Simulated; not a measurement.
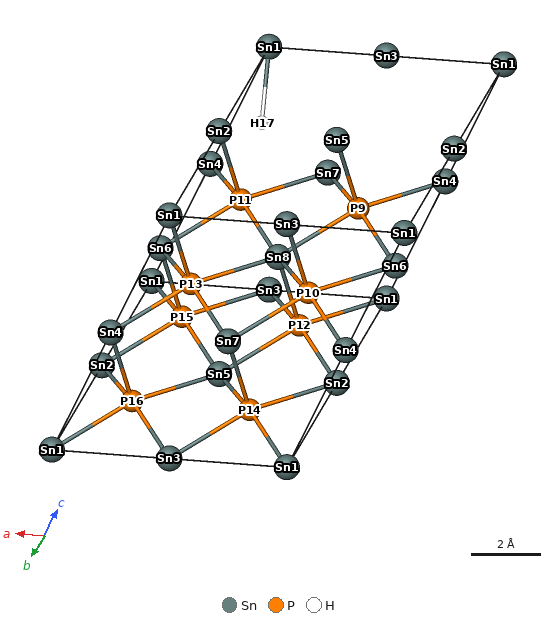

Figure 1. The structure as given in the input (ball-and-stick view of the cell of the calculation, seen at an oblique angle; atoms are numbered from 1 in the order of the input).

# Sn$_{8}$P$_{8}$H: geometry relaxation (part 1 of 3)

- system: Sn$_{8}$P$_{8}$H (defect cell, 17 atoms in the cell)
- method: DFT PBE, scalar-relativistic, plane waves, PAW, no spin polarisation

The structure derives from an entry of the Crystallography Open Database. It belongs to a series of runs on one base structure; here: H interstitial, charge +0, atoms relaxed. Figures and captions count atoms from 1; the log counts them from 0 in places.

**The input**
```yaml
crystal:
  lattice:
    - [0.0, 7.7315784409, 0.0]
    - [7.7315784409, 0.0, 0.0]
    - [-3.8657892205, -3.8657892205, -6.1044293252]
  atoms:
    - { symbol: Sn, position: [0.0009168904, 0.0009168904, 0.0018337807] }
    - { symbol: Sn, position: [0.0009168904, 0.5009168904, 0.0018337807] }
    - { symbol: Sn, position: [0.5009168904, 0.0009168904, 0.0018337807] }
    - { symbol: Sn, position: [0.0009168904, 0.0009168904, 0.5018337807] }
    - { symbol: Sn, position: [0.5009168904, 0.5009168904, 0.0018337807] }
    - { symbol: Sn, position: [0.0009168904, 0.5009168904, 0.5018337807] }
    - { symbol: Sn, position: [0.5009168904, 0.0009168904, 0.5018337807] }
    - { symbol: Sn, position: [0.5009168904, 0.5009168904, 0.5018337807] }
    - { symbol: P, position: [0.2850831096, 0.2850831096, 0.5701662193] }
    - { symbol: P, position: [0.2850831096, 0.7850831096, 0.5701662193] }
    - { symbol: P, position: [0.7850831096, 0.2850831096, 0.5701662193] }
    - { symbol: P, position: [0.2850831096, 0.2850831096, 0.0701662193] }
    - { symbol: P, position: [0.7850831096, 0.7850831096, 0.5701662193] }
    - { symbol: P, position: [0.2850831096, 0.7850831096, 0.0701662193] }
    - { symbol: P, position: [0.7850831096, 0.2850831096, 0.0701662193] }
    - { symbol: P, position: [0.7850831096, 0.7850831096, 0.0701662193] }
    - { symbol: H, position: [0.8674516032, 0.121998005, 0.7752726924] }
basis:
  ecutwfc: 420
  xc_grid: 2
kpoints:
  mp_grid: { grid: [4, 4, 4], shift: [0.0, 0.0, 0.0] }
hamiltonian:
  xc: pbe
scf:
  occupations: { method: gaussian, width: 0.1 }
output:
  forces: true
  stress: false
  eigenvalues: true
  write_density: true
  write_potential: true
  elf: true
  volumetric_format: npy
relax:
  adjacent_minimum: "off"
  f_tol: 0.02
  max_steps: 60
```

Hardware: 4 threads of Intel Xeon (Sapphire Rapids), 16 GiB of memory available, shared host.

Launch command:
```bash
dft run input.yaml --threads 4 --pin off --max-ram 8192MiB --backend cpu --events-out ev --progress --plain --runs-dir out
```

**Output**
```
Engine: dft, x86_64-unknown-linux-gnu
Pseudopotentials: kind: paw
Pseudopotential: Sn, paw, valence charge 14, recommended cutoff 420 eV (normal), Sn.paw
Pseudopotential: P, paw, valence charge 5, recommended cutoff 420 eV (normal), P.paw
Pseudopotential: H, paw, valence charge 1, recommended cutoff 420 eV (normal), H.paw
Functional definition: PBE
  parameter kappa = 0.804
  parameter beta = 0.06672455060314922
  exchange = pbe_x(kappa = kappa, mu = beta*pi^2/3)
  correlation = pbe_c(beta = beta)
Crystal: 17 atoms, lattice volume = 364.906 Å³
Basis set: ecut = 420 eV, 7113 PW (Γ), exchange–correlation on 108×108×120 points (8 copies of the dense FFT grid, shifted against one another)
Bands: 94, of which v1, the nominal top of the filled ones, is band 77 counted from 1 (76 counted from 0)
Symmetry: 1 space group operations
Space group: P1 (ITA 1), of the structure as read, at distance tolerance 7.1e-5 Å
k-points: 36 of 64 (time reversal used)
Non-local potential: Sn, projectors of the file, l = 0: 2, l = 1: 2, l = 2: 2, l = 3: 2
Non-local potential: P, projectors of the file, l = 0: 2, l = 1: 2, l = 2: 2
Non-local potential: H, projectors of the file, l = 0: 2, l = 1: 1
PAW form: soft (Blöchl's): semilocal exchange-correlation on the pseudo side does not see the compensation charge
PAW one-centre angular grid: Sn, 590 points (default); XC on 64 Gauss nodes
PAW one-centre angular grid: P, 110 points (default); XC on 64 Gauss nodes
PAW one-centre angular grid: H, 110 points (default); XC on 64 Gauss nodes
Initial density: superposition of atomic densities (neutral atoms: chi_scale 0, normalization atom), corrected by the library's trained network
Initial wavefunctions: pseudopotential atomic-orbital guess
Functional: x = pbe(κ = 0.804, μ = 0.2195149727645171), c = pbe(β = 0.06672455060314922)
SCF iter   1: F=—  HF=-54253.517997 eV  |F-HF|=—  |Δ(HF+E_count)|=         —  Δρ=2.47e-3  dr2=3.45e-2  ethr=1.77e-3  ⟨swp⟩=10.1  Hψ=16063  notcnv=0  defer=20
preconditioner: auto → Kerker (q_TF=auto, 2.360 Å⁻¹)  [metal: Δε(μ)=0.042 eV  Ē_g=16.272 eV  σ=0.100 eV  W_gap=0.23  n_scr=72 (ndim 8)  ℏωp=24.0 eV  f_vac=0.000  D(μ)=6.23/eV (n_scr^D=34)]
SCF iter   2: F=—  HF=-54253.507043 eV  |F-HF|=—  |Δ(HF+E_count)|=   1.10e-2  Δρ=1.22e-3  dr2=8.98e-3  ethr=2.25e-5  ⟨swp⟩=2.3  Hψ=6423  notcnv=0  defer=42
SCF iter   3: F=—  HF=-54253.506202 eV  |F-HF|=—  |Δ(HF+E_count)|=   8.41e-4  Δρ=4.53e-4  dr2=1.11e-3  ethr=5.87e-6  ⟨swp⟩=3.0  Hψ=6204  notcnv=0  defer=42
SCF iter   4: F=—  HF=-54253.506040 eV  |F-HF|=—  |Δ(HF+E_count)|=   1.62e-4  Δρ=2.14e-4  dr2=3.04e-4  ethr=7.26e-7  ⟨swp⟩=2.8  Hψ=5863  notcnv=0  defer=42
SCF iter   5: F=—  HF=-54253.506000 eV  |F-HF|=—  |Δ(HF+E_count)|=   3.99e-5  Δρ=5.48e-5  dr2=2.16e-5  ethr=1.99e-7  ⟨swp⟩=3.0  Hψ=5997  notcnv=0  defer=42
SCF iter   6: F=-54253.505997 eV  HF=-54253.505998 eV  |F-HF|=5.10e-7  |Δ(HF+E_count)|=   2.44e-6  Δρ=1.46e-5  dr2=1.95e-6  ethr=6.54e-9  ⟨swp⟩=20.8  Hψ=35871  notcnv=0
SCF 1 converged in 6 iterations: F = -54253.505997 eV  dr2 = 1.95e-6
  greatest PAW one-centre occupation: 0.992 electrons in one spin orbital (limit 2), on the Sn atom at site 6 (counted from 0), in its partial waves of l = 2
relax step   1: F+E_penalty+E_count = -54253.50599701 eV  Δ(F+E_penalty+E_count) = +0.000e0 eV  max|allowed force component| = 2.429e-1 eV/Å  Δτ_max = 0.0000 Å  (6 SCF iters, dr2 threshold 1.00e-5 eV, accepted)
Initial density: handed on by an earlier stage of this run
Initial wavefunctions: those handed on with the density
iter 1 solved again at ethr=3.62e-5 eV; its pass at ethr=3.10e-3 eV (dr2=5.54e-2 eV) is discarded
SCF iter   1: F=—  HF=-54253.590444 eV  |F-HF|=—  |Δ(HF+E_count)|=         —  Δρ=3.65e-3  dr2=5.21e-2  ethr=3.62e-5  ⟨swp⟩=1.8  Hψ=12810  notcnv=0  defer=344
preconditioner: auto → Kerker (q_TF=auto, 2.360 Å⁻¹)  [metal: Δε(μ)=0.011 eV  Ē_g=16.276 eV  σ=0.100 eV  W_gap=0.06  n_scr=72 (ndim 8)  ℏωp=24.0 eV  f_vac=0.000  D(μ)=5.53/eV (n_scr^D=26)]
SCF iter   2: F=—  HF=-54253.583917 eV  |F-HF|=—  |Δ(HF+E_count)|=   6.53e-3  Δρ=2.11e-3  dr2=1.97e-2  ethr=3.40e-5  ⟨swp⟩=1.5  Hψ=3036  notcnv=0  defer=344
SCF iter   3: F=—  HF=-54253.580482 eV  |F-HF|=—  |Δ(HF+E_count)|=   3.44e-3  Δρ=3.36e-4  dr2=8.96e-4  ethr=1.29e-5  ⟨swp⟩=2.0  Hψ=3850  notcnv=0  defer=344
SCF iter   4: F=—  HF=-54253.580361 eV  |F-HF|=—  |Δ(HF+E_count)|=   1.21e-4  Δρ=1.12e-4  dr2=8.49e-5  ethr=5.86e-7  ⟨swp⟩=2.0  Hψ=4242  notcnv=0  defer=344
SCF iter   5: F=—  HF=-54253.580367 eV  |F-HF|=—  |Δ(HF+E_count)|=   5.89e-6  Δρ=4.37e-5  dr2=1.55e-5  ethr=5.55e-8  ⟨swp⟩=2.2  Hψ=5713  notcnv=0  defer=344
SCF iter   6: F=-54253.580367 eV  HF=-54253.580368 eV  |F-HF|=2.24e-7  |Δ(HF+E_count)|=   8.46e-7  Δρ=1.21e-5  dr2=1.21e-6  ethr=2.41e-9  ⟨swp⟩=21.3  Hψ=35250  notcnv=0
SCF 2 converged in 6 iterations: F = -54253.580367 eV  dr2 = 1.21e-6
[... from here on the iterations of each SCF are left out, up to the last one ...]
relax step   2: F+E_penalty+E_count = -54253.58036736 eV  Δ(F+E_penalty+E_count) = -7.437e-2 eV  max|allowed force component| = 3.668e-1 eV/Å  Δτ_max = 0.1058 Å  (6 SCF iters, dr2 threshold 3.69e-6 eV, accepted)
preconditioner: auto → Kerker (q_TF=auto, 2.360 Å⁻¹)  [metal: Δε(μ)=0.007 eV  Ē_g=16.286 eV  σ=0.100 eV  W_gap=0.04  n_scr=72 (ndim 8)  ℏωp=24.0 eV  f_vac=0.000  D(μ)=5.54/eV (n_scr^D=26)]
SCF 3 converged in 5 iterations: F = -54253.713528 eV  dr2 = 6.06e-6
relax step   3: F+E_penalty+E_count = -54253.71352829 eV  Δ(F+E_penalty+E_count) = -1.332e-1 eV  max|allowed force component| = 6.892e-1 eV/Å  Δτ_max = 0.1944 Å  (5 SCF iters, dr2 threshold 8.41e-6 eV, accepted)
preconditioner: auto → Kerker (q_TF=auto, 2.360 Å⁻¹)  [metal: Δε(μ)=0.037 eV  Ē_g=16.293 eV  σ=0.100 eV  W_gap=0.21  n_scr=72 (ndim 8)  ℏωp=24.0 eV  f_vac=0.000  D(μ)=5.46/eV (n_scr^D=26)]
SCF 4 converged in 5 iterations: F = -54253.897989 eV  dr2 = 1.10e-5
  Residual-converged pass: ⟨swp⟩=1.0  Hψ=3528  notcnv=0  max |occ|·‖R‖ = 7.1e-9 eV (tolerance 1.0e-8 eV)  dr2=1.10e-5  dr2_onsite=3.62e-7  max |Δocc| = 1.7e-10
relax step   4: F+E_penalty+E_count = -54253.89798856 eV  Δ(F+E_penalty+E_count) = -1.845e-1 eV  max|allowed force component| = 6.569e-1 eV/Å  Δτ_max = 0.2000 Å  (5 SCF iters, dr2 threshold 1.00e-4 eV, accepted)
preconditioner: auto → Kerker (q_TF=auto, 2.360 Å⁻¹)  [metal: Δε(μ)=0.016 eV  Ē_g=16.314 eV  σ=0.100 eV  W_gap=0.09  n_scr=72 (ndim 8)  ℏωp=24.0 eV  f_vac=0.000  D(μ)=6.39/eV (n_scr^D=34)]
SCF 5 converged in 5 iterations: F = -54253.853011 eV  dr2 = 2.38e-5
relax step   5: F+E_penalty+E_count = -54253.85301053 eV  Δ(F+E_penalty+E_count) = +4.498e-2 eV  max|allowed force component| = 2.030e0 eV/Å  Δτ_max = 0.1971 Å  (5 SCF iters, dr2 threshold 1.00e-4 eV, rejected (line search))
preconditioner: auto → Kerker (q_TF=auto, 2.360 Å⁻¹)  [metal: Δε(μ)=0.046 eV  Ē_g=16.306 eV  σ=0.100 eV  W_gap=0.24  n_scr=72 (ndim 8)  ℏωp=24.0 eV  f_vac=0.000  D(μ)=5.67/eV (n_scr^D=26)]
SCF 6 converged in 7 iterations: F = -54253.985923 eV  dr2 = 7.74e-8
relax step   6: F+E_penalty+E_count = -54253.98592264 eV  Δ(F+E_penalty+E_count) = -8.793e-2 eV  max|allowed force component| = 4.662e-1 eV/Å  Δτ_max = 0.0959 Å  (7 SCF iters, accepted)
preconditioner: auto → Kerker (q_TF=auto, 2.360 Å⁻¹)  [metal: Δε(μ)=0.026 eV  Ē_g=16.307 eV  σ=0.100 eV  W_gap=0.14  n_scr=72 (ndim 8)  ℏωp=24.0 eV  f_vac=0.000  D(μ)=5.81/eV (n_scr^D=26)]
SCF 7 converged in 4 iterations: F = -54254.026993 eV  dr2 = 3.19e-5
relax step   7: F+E_penalty+E_count = -54254.02699292 eV  Δ(F+E_penalty+E_count) = -4.107e-2 eV  max|allowed force component| = 2.923e-1 eV/Å  Δτ_max = 0.1000 Å  (4 SCF iters, dr2 threshold 1.00e-4 eV, accepted)
preconditioner: auto → Kerker (q_TF=auto, 2.360 Å⁻¹)  [metal: Δε(μ)=0.015 eV  Ē_g=16.306 eV  σ=0.100 eV  W_gap=0.09  n_scr=72 (ndim 8)  ℏωp=24.0 eV  f_vac=0.000  D(μ)=6.36/eV (n_scr^D=34)]
SCF 8 converged in 5 iterations: F = -54254.059805 eV  dr2 = 3.84e-6
relax step   8: F+E_penalty+E_count = -54254.05980456 eV  Δ(F+E_penalty+E_count) = -3.281e-2 eV  max|allowed force component| = 8.952e-2 eV/Å  Δτ_max = 0.1500 Å  (5 SCF iters, dr2 threshold 3.36e-5 eV, accepted)
preconditioner: auto → Kerker (q_TF=auto, 2.360 Å⁻¹)  [metal: Δε(μ)=0.001 eV  Ē_g=16.298 eV  σ=0.100 eV  W_gap=0.01  n_scr=72 (ndim 8)  ℏωp=24.0 eV  f_vac=0.000  D(μ)=6.79/eV (n_scr^D=34)]
SCF 9 converged in 6 iterations: F = -54254.068779 eV  dr2 = 5.82e-7
relax step   9: F+E_penalty+E_count = -54254.06877858 eV  Δ(F+E_penalty+E_count) = -8.974e-3 eV  max|allowed force component| = 9.511e-2 eV/Å  Δτ_max = 0.1725 Å  (6 SCF iters, dr2 threshold 7.52e-7 eV, accepted)
preconditioner: auto → Kerker (q_TF=auto, 2.360 Å⁻¹)  [metal: Δε(μ)=0.023 eV  Ē_g=16.298 eV  σ=0.100 eV  W_gap=0.13  n_scr=72 (ndim 8)  ℏωp=24.0 eV  f_vac=0.000  D(μ)=6.93/eV (n_scr^D=34)]
SCF 10 converged in 7 iterations: F = -54254.095039 eV  dr2 = 1.22e-7
relax step  10: F+E_penalty+E_count = -54254.09503867 eV  Δ(F+E_penalty+E_count) = -2.626e-2 eV  max|allowed force component| = 2.620e-1 eV/Å  Δτ_max = 0.1997 Å  (7 SCF iters, dr2 threshold 8.48e-7 eV, accepted)
preconditioner: auto → Kerker (q_TF=auto, 2.360 Å⁻¹)  [metal: Δε(μ)=0.011 eV  Ē_g=16.305 eV  σ=0.100 eV  W_gap=0.06  n_scr=72 (ndim 8)  ℏωp=24.0 eV  f_vac=0.000  D(μ)=6.47/eV (n_scr^D=34)]
SCF 11 converged in 5 iterations: F = -54254.146283 eV  dr2 = 6.13e-6
relax step  11: F+E_penalty+E_count = -54254.14628339 eV  Δ(F+E_penalty+E_count) = -5.124e-2 eV  max|allowed force component| = 2.302e-1 eV/Å  Δτ_max = 0.1956 Å  (5 SCF iters, dr2 threshold 6.87e-5 eV, accepted)
preconditioner: auto → Kerker (q_TF=auto, 2.360 Å⁻¹)  [metal: Δε(μ)=0.009 eV  Ē_g=16.304 eV  σ=0.100 eV  W_gap=0.05  n_scr=72 (ndim 8)  ℏωp=24.0 eV  f_vac=0.000  D(μ)=6.02/eV (n_scr^D=26)]
SCF 12 converged in 5 iterations: F = -54254.220611 eV  dr2 = 9.35e-6
relax step  12: F+E_penalty+E_count = -54254.22061053 eV  Δ(F+E_penalty+E_count) = -7.433e-2 eV  max|allowed force component| = 4.852e-1 eV/Å  Δτ_max = 0.1972 Å  (5 SCF iters, dr2 threshold 4.09e-5 eV, accepted)
preconditioner: auto → Kerker (q_TF=auto, 2.360 Å⁻¹)  [metal: Δε(μ)=0.016 eV  Ē_g=16.315 eV  σ=0.100 eV  W_gap=0.09  n_scr=72 (ndim 8)  ℏωp=24.0 eV  f_vac=0.000  D(μ)=5.38/eV (n_scr^D=26)]
SCF 13 converged in 5 iterations: F = -54254.347104 eV  dr2 = 1.34e-5
relax step  13: F+E_penalty+E_count = -54254.34710409 eV  Δ(F+E_penalty+E_count) = -1.265e-1 eV  max|allowed force component| = 5.194e-1 eV/Å  Δτ_max = 0.1954 Å  (5 SCF iters, dr2 threshold 1.00e-4 eV, accepted)
preconditioner: auto → Kerker (q_TF=auto, 2.360 Å⁻¹)  [metal: Δε(μ)=0.019 eV  Ē_g=16.323 eV  σ=0.100 eV  W_gap=0.11  n_scr=72 (ndim 8)  ℏωp=24.0 eV  f_vac=0.000  D(μ)=5.05/eV (n_scr^D=22)]
SCF 14 converged in 4 iterations: F = -54254.460183 eV  dr2 = 4.23e-5
  Residual-converged pass: ⟨swp⟩=1.0  Hψ=3528  notcnv=0  max |occ|·‖R‖ = 7.1e-9 eV (tolerance 1.0e-8 eV)  dr2=4.23e-5  dr2_onsite=1.38e-6  max |Δocc| = 1.6e-10
relax step  14: F+E_penalty+E_count = -54254.46018337 eV  Δ(F+E_penalty+E_count) = -1.131e-1 eV  max|allowed force component| = 3.847e-1 eV/Å  Δτ_max = 0.1952 Å  (4 SCF iters, dr2 threshold 1.00e-4 eV, accepted)
preconditioner: auto → Kerker (q_TF=auto, 2.360 Å⁻¹)  [metal: Δε(μ)=0.011 eV  Ē_g=16.335 eV  σ=0.100 eV  W_gap=0.06  n_scr=72 (ndim 8)  ℏωp=24.0 eV  f_vac=0.000  D(μ)=5.19/eV (n_scr^D=22)]
SCF 15 converged in 4 iterations: F = -54254.545154 eV  dr2 = 4.58e-5
  Residual-converged pass: ⟨swp⟩=1.0  Hψ=3529  notcnv=0  max |occ|·‖R‖ = 7.1e-9 eV (tolerance 1.0e-8 eV)  dr2=4.58e-5  dr2_onsite=2.67e-6  max |Δocc| = 9.0e-11
relax step  15: F+E_penalty+E_count = -54254.54515420 eV  Δ(F+E_penalty+E_count) = -8.497e-2 eV  max|allowed force component| = 2.617e-1 eV/Å  Δτ_max = 0.2000 Å  (4 SCF iters, dr2 threshold 8.12e-5 eV, accepted)
preconditioner: auto → Kerker (q_TF=auto, 2.360 Å⁻¹)  [metal: Δε(μ)=0.052 eV  Ē_g=16.343 eV  σ=0.100 eV  W_gap=0.27  n_scr=72 (ndim 8)  ℏωp=24.0 eV  f_vac=0.000  D(μ)=5.36/eV (n_scr^D=26)]
SCF 16 converged in 5 iterations: F = -54254.593020 eV  dr2 = 3.52e-6
relax step  16: F+E_penalty+E_count = -54254.59301980 eV  Δ(F+E_penalty+E_count) = -4.787e-2 eV  max|allowed force component| = 1.682e-1 eV/Å  Δτ_max = 0.2000 Å  (5 SCF iters, dr2 threshold 3.17e-5 eV, accepted)
preconditioner: auto → Kerker (q_TF=auto, 2.360 Å⁻¹)  [metal: Δε(μ)=0.064 eV  Ē_g=16.346 eV  σ=0.100 eV  W_gap=0.34  n_scr=72 (ndim 8)  ℏωp=24.0 eV  f_vac=0.000  D(μ)=5.44/eV (n_scr^D=26)]
SCF 17 converged in 5 iterations: F = -54254.605453 eV  dr2 = 3.09e-6
```

Run time: the PBE relaxation behind this (17 atoms in its input) took 7.7 min on 4 threads of Intel Xeon Platinum 8488C (Sapphire Rapids). The machine was shared, and the program was a development build.
